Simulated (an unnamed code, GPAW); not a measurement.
# Cost against accuracy in the optics of TiAg2P2 (model structure), part 2 of 2

How far do the settings move the optical read-outs of TiAg2P2 (model structure)? The structure is a model built here, which may or may not match a known phase. It was built so: All Cu replaced by Ag and Zr replaced by Ti in the P-3m1 structure of ZrCu2P2. The cell is first relaxed with the unnamed code.

GPAW 26.7.0; DFT, LDA, plane-wave PAW (GPAW data sets), scalar-relativistic, RPA, optical limit.

So far. Step 3 (Ground state): There are states at the Fermi level within the smearing, so the occupations stay smeared and the carriers get a Drude term. Step 6 (Fewer bands): The Im ε (base run) has its highest peak at 0.845 eV.

## Step 8: Local-field cutoff, 20 eV (continued)

The Im ε has structure finer than the step of the table below, so its rows give means over 1 eV, whole bins alone (the curve runs from 0.305 to 19.0 eV). Peaks (eV: height): base run 0.5: 34.2, 3.4: 17.7; local-field cutoff, 20 eV 0.5: 34.2, 3.4: 18.0.

The runs together. Im ε against photon energy; means over each step:

| photon energy (eV) | base run | local-field cutoff, 20 eV |
| --- | --- | --- |
| 1 | 21.3 | 21.2 |
| 2 | 13.2 | 13.2 |
| 3 | 15.0 | 15.3 |
| 4 | 13.7 | 13.7 |
| 5 | 8.71 | 8.61 |
| 6 | 5.84 | 5.69 |
| 7 | 4.36 | 4.32 |
| 8 | 3.77 | 3.85 |
| 9 | 2.85 | 2.93 |
| 10 | 2.35 | 2.46 |
| 11 | 1.95 | 2.02 |
| 12 | 1.78 | 1.88 |
| 13 | 1.58 | 1.68 |
| 14 | 1.20 | 1.28 |
| 15 | 0.983 | 1.07 |
| 16 | 0.867 | 0.946 |
| 17 | 0.748 | 0.783 |
| 18 | 0.638 | 0.626 |

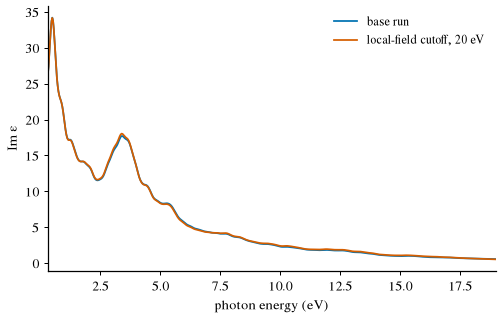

Im ε, plotted against photon energy.

## Step 9: Coarser mesh, 6×6×4

A change of the response mesh tests the sum over the zone.

This step: DFT, LDA, plane-wave PAW (GPAW data sets), scalar-relativistic, bands at fixed density (GPAW 26.7.0).

The input, nscf.py:

```python
from ase.dft.bandgap import bandgap
from gpaw import GPAW, FermiDirac

calc = GPAW('gs.gpw').fixed_density(kpts={'size': (6, 6, 4), 'gamma': True}, nbands=62, convergence={'bands': 56},
                                    occupations=FermiDirac(0.05), txt='nscf.txt')
print('gap (eV)', bandgap(calc, output=None)[0])
print('direct gap (eV)', bandgap(calc, direct=True, output=None)[0])
print('top band over the Fermi level (eV)', min(calc.get_eigenvalues(kpt=k)[55] for k in range(len(calc.get_ibz_k_points()))) - calc.get_fermi_level())
calc.write('full.gpw', mode='all')
```

Started as:

```sh
$ OMP_NUM_THREADS=1 python nscf.py
```

Numbers of over 12 decimals in the logs are rounded to 6 here.

The log of the run:

```text
Diagonalizing LCAO Hamiltonian
Converting LCAO to pw mode
convergence criteria:
- Maximum integral of absolute [eigenst]ate change: 4e-08 eV^2 / valence electron
maximum number of iterations: 150

SCF iterations
|iter     |      energy | eigst |  dens |
|iter:   1||             | +2.39 |       |
|iter:   2||             | +1.33 |       |
|iter:   3||             | -0.08 |       |
[...]
|iter:   9||             | -5.86 |       |
|iter:  10||             | -6.70 |       |
|iter:  11||             | -7.46c|       |
SCF steps: 11
  __  _  _
 | _ |_)|_||  |
 |__||  | ||/\| - 26.7.0

Versions:
  Python: 3.12.14
  ASE:    3.29.0
  Numpy:  2.5.5
  Scipy:  1.18.1
  Libxc:  7.0.0

Input parameters:
  mode=PW(ecut=500.0),
  convergence={'bands': 56},
  gpts=array([20, 20, 35]),
  kpts=MonkhorstPack(size=(6, 6, 4), gamma=True),
  maxiter=150,
  nbands=62,
  occupations=Occupations(name='fermi-dirac', width=0.05, fixmagmom=False),
  parallel={},
  xc=XC(name='LDA')

--- standard output ---
gap (eV) 0.0
direct gap (eV) 0.0
top band over the Fermi level (eV) 19.059353
```

## Step 10: Dielectric function on the coarser mesh, 6×6×4

This step: DFT, LDA, plane-wave PAW (GPAW data sets), scalar-relativistic, RPA, optical limit (GPAW 26.7.0).

The input, df.py:

```python
from gpaw.response.df import DielectricFunction

df = DielectricFunction('full.gpw', frequencies={'type': 'nonlinear', 'domega0': 0.03, 'omega2': 8},
                        ecut=50,
                        eta=0.2,
                        nbands=56,
                        rate=0.03,
                        txt='df.txt')
for direction in ['x']:
    df.get_dielectric_function(xc='RPA', direction=direction, filename=f'df_{direction}.csv')
```

Started as:

```sh
$ OMP_NUM_THREADS=1 python df.py
```

The log of the run:

```text
Using integrator: PointIntegrator
NonLinearFrequencyDescriptor(from 0.000 to 79.533 eV, 519 points)
Nonperiodic BCs:  [False False False]
Using integrator: PointIntegrator
NonLinearFrequencyDescriptor(from 0.000 to 79.533 eV, 519 points)
Nonperiodic BCs:  [False False False]
Using integrator: PointIntegrator

Calculating chi0 body with:
    Ground state adapter containing:
    Number of spins: 1
    Number of kpoints: 144
    Number of irreducible kpoints: 47
    Number of completely occupied states: 25
    Number of partially occupied states: 30

[...]
Integral kind: spectral function wings

Calculating drude chi0 with:
    Number of frequency points:519
    Plasma frequency decay rate: 0.03 eV

    Ground state adapter containing:
    Number of spins: 1
    Number of kpoints: 144
    Number of irreducible kpoints: 47
    Number of completely occupied states: 25
    Number of partially occupied states: 30

Symmetries of q_c:
    Direct symmetries (Uq -> q): 4
    Indirect symmetries (TUq -> q): 0
In total 4 allowed symmetries.

47 groups of equivalent kpoints. 67.361111% reduction.

Integral kind: intraband
Plasma frequency:
[[1.09-0.j 0.  +0.j 0.  +0.j]
 [0.  +0.j 1.09-0.j 0.01-0.j]
 [0.  +0.j 0.01-0.j 1.89-0.j]]
```

The sum runs over mesh points 0.32 Å⁻¹ apart with no interpolation, so peaks are partly noise of the mesh, and the Drude plasma energy, a sum over the Fermi surface, isn't converged.

The runs together. The Im ε by photon energy; read off at these points:

| photon energy (eV) | base run | dielectric function on the coarser mesh, 6×6×4 |
| --- | --- | --- |
| 0.7 | 32.3 | 38.9 |
| 0.8 | 34.5 | 39.6 |
| 1.0 | 31.8 | 35.2 |
| 2.0 | 22.6 | 21.9 |
| 3.0 | 15.7 | 15.9 |
| 4.0 | 7.25 | 7.26 |
| 5.0 | 6.15 | 6.08 |
| 6.0 | 5.75 | 6.01 |
| 7.0 | 5.98 | 6.14 |
| 8.0 | 5.20 | 5.40 |
| 9.0 | 3.26 | 3.42 |
| 10.0 | 2.48 | 2.45 |
| 11.0 | 1.97 | 1.78 |
| 12.0 | 1.60 | 1.78 |
| 13.0 | 1.37 | 1.35 |
| 14.0 | 1.16 | 1.19 |
| 15.0 | 0.941 | 0.943 |
| 16.0 | 0.794 | 0.817 |
| 17.0 | 0.715 | 0.686 |
| 18.0 | 0.566 | 0.580 |

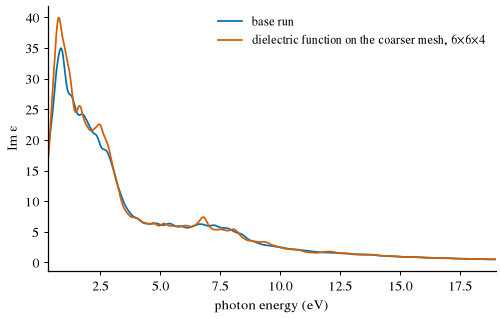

Im ε against photon energy.

## Step 11: Summary of results

What this shows: The carriers' damping of 0.03 eV is typed, not computed; it shapes the response at the lowest energies. The curves end at 19 eV, about where the summed bands run out. In this version of GPAW the matrix elements of the optical limit are incomplete, which can lower ε − 1 by up to a tenth where first-row anions or d states rule, and shift it by more in d metals. GPAW's carrier term has the form −ωp²/(ω + i·rate)², which damps like twice the rate and fails at low energy, so the curves leave the lowest energies out. In the base run the sum runs over mesh points 0.19 Å⁻¹ apart with no interpolation, so peaks are partly noise of the mesh, and the Drude plasma energy, a sum over the Fermi surface, isn't converged. Besides steps told in other documents, this task had 1 step that the program refused or didn't finish; those not told in a step above aren't shown.

[Machine, clock and banner lines and Python warnings are left out of the logs.]

[Logs are printed without paths, hosts, clocks, repeated set-up lines and the standing remarks that a program may print on its own settings, such as how far it seeks lower states.]

[Hosts, paths, dates, database ids (printed as entryN), source tags and the programs' standing remarks are cut or masked in the printed files.]
